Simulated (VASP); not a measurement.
# Excitons in the absorption of BaTiO₃

BaTiO₃ (space group P4mm, No. 99), a = 4.000 Å and c = 4.018 Å. VASP solved the Bethe–Salpeter equation on G₀W₀ levels that start from r²SCAN, with 4 filled and 4 empty bands. The dashed curve leaves the interaction of electron and hole out. All lines were widened by a Gaussian of 0.65 eV.

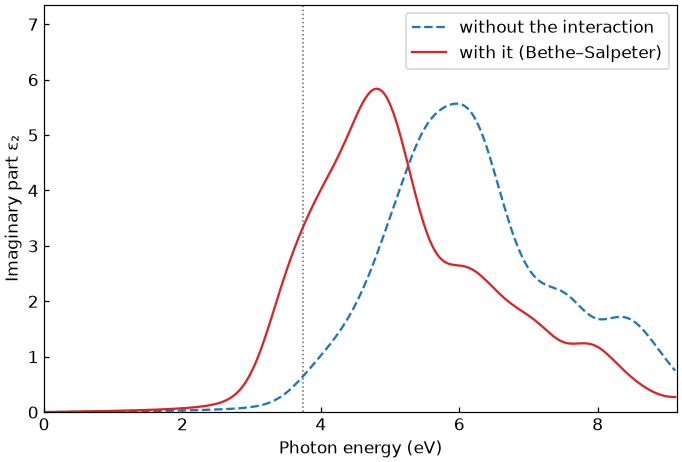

The dotted line marks the smallest vertical gap on the mesh, 3.75 eV. The run's lowest bright exciton lies at 3.38 eV, 0.37 eV below that gap: an electron and a hole bound to each other. The wide lines of the plot merge it with its neighbours. The interaction adds strength to the first part of the spectrum. The tallest peak lies at 4.8 eV with the interaction and at 6.0 eV without.

On a mesh of 6 × 6 × 6 k-points a binding energy isn't settled, but the trend is clear. Only the bands nearest the gap take part, so both curves lack strength, most of all at high energy. Spin–orbit coupling isn't included.

Unless a measurement is named, the values are calculated.

Wall times in the study that this comes from, which may hold more runs than are used here (VASP, r2SCAN, BaTiO3, 5 atoms, k-mesh 6×6×6, cutoff 440 eV), all on 8 MPI ranks of Intel Xeon 6975P-C (Granite Rapids), shared host:

| run | bands | screening cutoff | runs | wall time |
| --- | --- | --- | --- | --- |
| SCF | – | – | 1 | 28 s |
| empty bands | – | – | 1 | 35 s |
| ALGO = BSE | 152 | 100 eV | 2 | 6.8 to 26 s each |

Each time is that of one step. Some steps read the files of earlier runs, which need not all be listed here.
